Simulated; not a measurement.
**Geometry relaxation, with input and output: HCl**

- system: HCl
- method: RKS PBE0-D4/def2-TZVP

Figures and captions count atoms from 1; the log counts them from 0 in places.

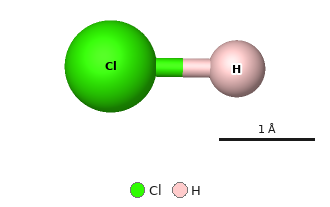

*The structure as given in the input (ball-and-stick view, seen at a tilt).*

## Input file
```yaml
crystal:
  periodic: [false, false, false]
  atoms:
    - {symbol: Cl, position_ang: [0.181012, -0.666680, 2.454891]}
    - {symbol: H, position_ang: [-0.435993, 0.321977, 1.818226]}
basis:
  gaussian: {orbitals: def2-TZVP}
hamiltonian: {xc: pbe0, dispersion: d4}
relax: {f_tol: 0.005, max_steps: 200}
```

Hardware: 4 CPU threads, shared host.

Launched with:
```bash
dft run in.yaml --threads 4 --pin off --events-out ev --progress --plain --max-ram 66560MiB --backend cpu
```

## Output
```
Functional definition: PBE0
  name "PBE0"
  cite "Adamo & Barone, J. Chem. Phys. 110, 6158 (1999) doi:10.1063/1.478522"
  cite "Perdew, Burke & Ernzerhof, Phys. Rev. Lett. 77, 3865 (1996) doi:10.1103/PhysRevLett.77.3865"
  parent pbe
  parameter a = 0.25
  parameter kappa = 0.804
  parameter beta = 0.06672455060314922
  exchange = (1 - a)*pbe_x(kappa = kappa, mu = beta*pi^2/3) + a*exact_x
  correlation = pbe_c(beta = beta)
312 factors; their error is unknown
mean field evaluation 1: about -12535.0150 eV, gradient 9.4e0 eV
mean field evaluation 2: about -12535.0831 eV, gradient 9.1e0 eV
mean field evaluation 4: about -12535.2419 eV, gradient 2.4e-1 eV
mean field evaluation 8: about -12535.2807 eV, gradient 6.7e-4 eV
mean field -12535.28069493 eV, -460.6630688203 hartree, gradient 4.4e-5 eV, S^2 0.000000; 0 other end points of the search recorded, 0 dependent functions left out
the calculation of the forces begins
reference -12535.28071055 eV, -460.6630693942 hartree; 9, 9 occupied and 34, 34 virtual orbitals, 312 factors
relax step   1: F+E_penalty+E_count = -12535.28530991 eV  Δ(F+E_penalty+E_count) = +0.000e0 eV  max|allowed force component| = 1.037e0 eV/Å  Δτ_max = 0.0000 Å  (21 SCF iters, accepted)
these checks for a lower state are left out or cut short: starts, cluster_reference, orbital_swaps, neighbouring_geometries, increment
312 factors; their error is unknown
mean field evaluation 16: about -12535.3111 eV, gradient 8.3e-6 eV
mean field -12535.31105874 eV, -460.6641846697 hartree, gradient 9.0e-6 eV, S^2 0.000000; 0 other end points of the search recorded, 0 dependent functions left out
the calculation of the forces begins
reference -12535.31107418 eV, -460.6641852372 hartree; 9, 9 occupied and 34, 34 virtual orbitals, 312 factors
relax step   2: F+E_penalty+E_count = -12535.31565111 eV  Δ(F+E_penalty+E_count) = -3.034e-2 eV  max|allowed force component| = 4.251e-1 eV/Å  Δτ_max = 0.0153 Å  (25 SCF iters, accepted)
these checks for a lower state are left out or cut short: starts, cluster_reference, orbital_swaps, neighbouring_geometries, increment
312 factors; their error is unknown
mean field -12535.31642291 eV, -460.6643817992 hartree, gradient 9.9e-6 eV, S^2 0.000000; 0 other end points of the search recorded, 0 dependent functions left out
the calculation of the forces begins
reference -12535.31643825 eV, -460.6643823629 hartree; 9, 9 occupied and 34, 34 virtual orbitals, 312 factors
relax step   3: F+E_penalty+E_count = -12535.32099962 eV  Δ(F+E_penalty+E_count) = -5.349e-3 eV  max|allowed force component| = 3.639e-2 eV/Å  Δτ_max = 0.0100 Å  (25 SCF iters, accepted)
these checks for a lower state are left out or cut short: starts, cluster_reference, orbital_swaps, neighbouring_geometries, increment
312 factors; their error is unknown
mean field evaluation 32: about -12535.3165 eV, gradient 1.2e-4 eV
mean field -12535.31645417 eV, -460.6643829482 hartree, gradient 1.3e-5 eV, S^2 0.000000; 0 other end points of the search recorded, 0 dependent functions left out
the calculation of the forces begins
reference -12535.31646952 eV, -460.6643835122 hartree; 9, 9 occupied and 34, 34 virtual orbitals, 312 factors
relax step   4: F+E_penalty+E_count = -12535.32103247 eV  Δ(F+E_penalty+E_count) = -3.285e-5 eV  max|allowed force component| = 1.174e-2 eV/Å  Δτ_max = 0.0010 Å  (18 SCF iters, accepted)
these checks for a lower state are left out or cut short: starts, cluster_reference, orbital_swaps, neighbouring_geometries, increment
312 factors; their error is unknown
mean field -12535.31645841 eV, -460.6643831038 hartree, gradient 3.1e-5 eV, S^2 0.000000; 0 other end points of the search recorded, 0 dependent functions left out
the calculation of the forces begins
reference -12535.31647375 eV, -460.6643836677 hartree; 9, 9 occupied and 34, 34 virtual orbitals, 312 factors
relax step   5: F+E_penalty+E_count = -12535.32103631 eV  Δ(F+E_penalty+E_count) = -3.847e-6 eV  max|allowed force component| = 7.666e-6 eV/Å  Δτ_max = 0.0002 Å  (16 SCF iters, accepted)
```

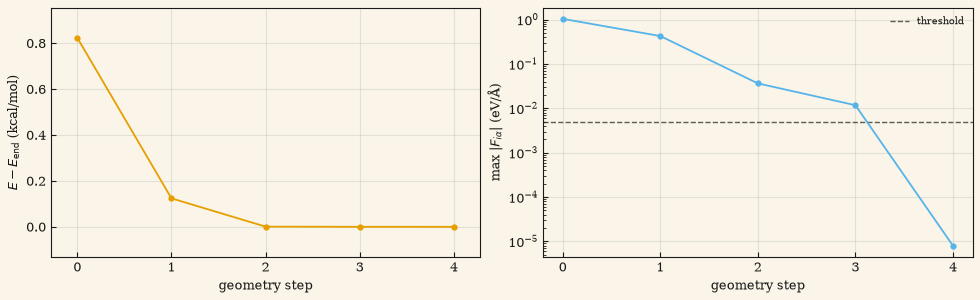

*Progress of the relaxation, step by step (the first geometry is step 0 here and step 1 in the log).*

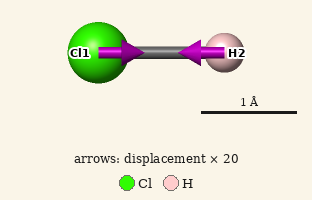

*The starting structure with the displacements as pink arrows, magnified 20 times (ball-and-stick view, seen on its broad side). The two geometries are laid on each other by the best rigid fit.*

The largest moves after the best rigid fit, 0.025 Å, are those of Cl1 and H2. By element the largest moves are Cl 0.025 Å, H 0.025 Å. Among the contacts that change: Cl1–H2 1.328 → 1.279 Å. The energy falls by 0.82 kcal/mol in 4 geometry steps. The largest force component goes from 1 to under 0.0001 eV/Å. (Atoms are counted from 1 in the order of the input.)

```
312 factors; their error is unknown
mean field -12535.31645841 eV, -460.6643831038 hartree, gradient 3.1e-5 eV, S^2 0.000000; 1 other end points of the search recorded, 0 dependent functions left out
the calculation of the forces begins
reference -12535.31647375 eV, -460.6643836677 hartree; 9, 9 occupied and 34, 34 virtual orbitals, 312 factors
Total energy: -12535.32105166 eV, -460.6645519027 hartree
Atom 0 at     0.169607    -0.648406     2.443123 Å, force    -0.000005     0.000008    -0.000005 eV/Å
Atom 1 at    -0.424588     0.303703     1.829994 Å, force     0.000005    -0.000008     0.000005 eV/Å
Dipole moment:    -0.122018     0.195515    -0.125906 e Å
```

## Trajectory as extended XYZ (Å, eV, eV/Å), 5 frames, from step=1 to step=5
```
2
Properties=species:S:1:pos:R:3:forces:R:3 step=1 energy=-12535.28531
Cl    0.1810   -0.6667    2.4549   -0.6470   1.0367  -0.6676
H    -0.4360    0.3220    1.8182    0.6470  -1.0367   0.6676
2
Properties=species:S:1:pos:R:3:forces:R:3 step=2 energy=-12535.31565
Cl    0.1739   -0.6553    2.4476   -0.2653   0.4251  -0.2737
H    -0.4289    0.3106    1.8255    0.2653  -0.4251   0.2737
2
Properties=species:S:1:pos:R:3:forces:R:3 step=3 energy=-12535.32100
Cl    0.1693   -0.6478    2.4428    0.0227  -0.0364   0.0234
H    -0.4242    0.3031    1.8304   -0.0227   0.0364  -0.0234
2
Properties=species:S:1:pos:R:3:forces:R:3 step=4 energy=-12535.32103
Cl    0.1697   -0.6486    2.4432   -0.0073   0.0117  -0.0076
H    -0.4247    0.3039    1.8299    0.0073  -0.0117   0.0076
2
Properties=species:S:1:pos:R:3:forces:R:3 step=5 energy=-12535.32104
Cl    0.1696   -0.6484    2.4431    0.0000   0.0000   0.0000
H    -0.4246    0.3037    1.8300    0.0000   0.0000   0.0000
```

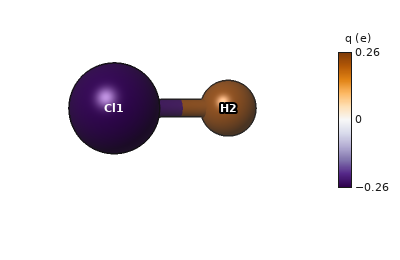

*Mulliken charges, as the colour of each atom (ball-and-stick view, seen at an oblique angle; atoms are numbered from 1 in the order of the input).*

By element: Cl −0.25 and H +0.25 e.

## Results in brief

| quantity | value |
| --- | --- |
| outcome | converged |
| total energy | −12535.3211 eV |
| mean-field energy | −12535.3165 eV |
| dispersion energy | −0.0046 eV |
| SCF solution under orbital rotations | stable |
| largest force (length of the vector) at the end | under 0.001 eV/Å |
| dipole moment | 1.26 D |
| wall time | 0.8 s (CPU time 2.1 s) |
| peak memory | 1.1 GiB |

Hardware used: 4 threads of AMD EPYC 7R13. The machine was shared, and the program was a development build.
